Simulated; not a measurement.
# MoSe₂ and WSe₂ side by side

MoSe₂ and WSe₂ in single layers of one structure, both calculated with the PBEsol functional and spin–orbit coupling. They differ in one element alone, Mo and W, which stand in one column of the periodic table. Each panel has its zero at its own valence-band top.

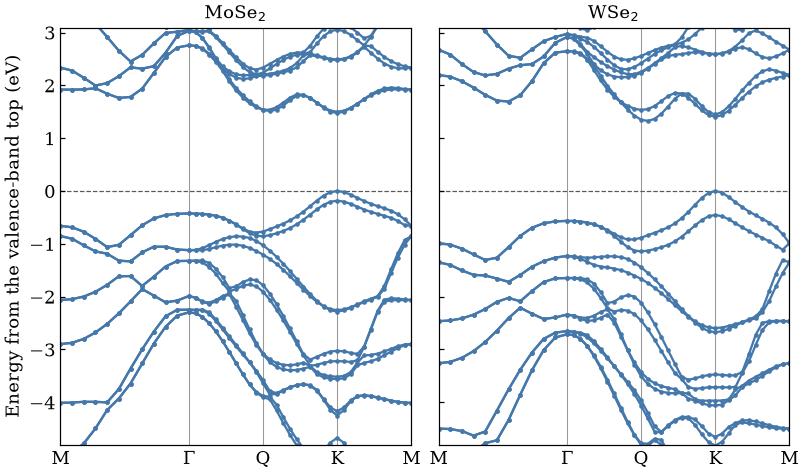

| compound | a (Å) | gap on the path (eV) | kind | valence top | conduction bottom |
| --- | --- | --- | --- | --- | --- |
| MoSe₂ | 3.27 | 1.48 | direct | K | K |
| WSe₂ | 3.27 | 1.33 | indirect | K | between Q and K (about 9 % of the way from Q) |

From MoSe₂ to WSe₂ the gap falls, from 1.48 to 1.33 eV. MoSe₂ is direct and WSe₂ is indirect. Spin–orbit coupling is included.

Wall times of the underlying runs (PBEsol, spin-orbit, 3 atoms, k-mesh 12×12×1, cutoff 420 eV), on shared hosts:

| run | formula | hardware | wall time |
| --- | --- | --- | --- |
| SCF, fields at the nuclei and bands | MoSe2 | 4 threads of Arm Neoverse V2 | 39 s |
| SCF and bands | WSe2 | 4 threads of Intel Xeon at 2.50GHz (Skylake/Cascade Lake) | 65 s |
